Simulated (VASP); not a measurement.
# Neighbours in NiO, shell by shell

NiO in the trigonal space group R3̄m, a = 2.923 Å and c = 7.088 Å. The picture shows the structure after relaxing cell and atoms with PBEsol in VASP.

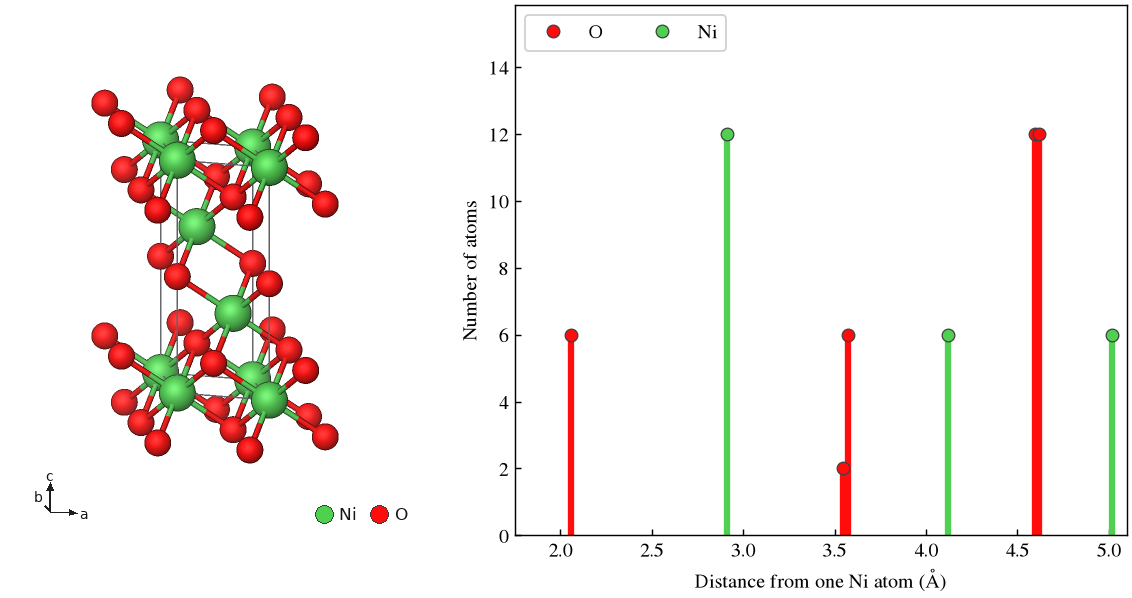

Counting outward from one Ni, the atoms come in shells: 6 O at 2.06 Å, 12 Ni at 2.91 Å, 2 O at 3.54 Å and 6 O at 3.58 Å. These are the distances at which a pair distribution function of the crystal peaks. The nearest other Ni atoms lie 2.91 Å away, 1.41 times as far as the first shell.

| distance (Å) | element | atoms |
| --- | --- | --- |
| 2.060 | O | 6 |
| 2.913 | Ni | 12 |
| 3.544 | O | 2 |
| 3.576 | O | 6 |
| 4.120 | Ni | 6 |
| 4.594 | O | 12 |
| 4.619 | O | 12 |
| 5.018 | Ni | 6 |

Measured cost: 72 s on 8 MPI ranks of Intel Xeon Platinum 8488C (Sapphire Rapids), shared host (VASP, cell relaxation, PBEsol, spin-polarised, NiO, 4 atoms, k-mesh 8×8×8, cutoff 520 eV).
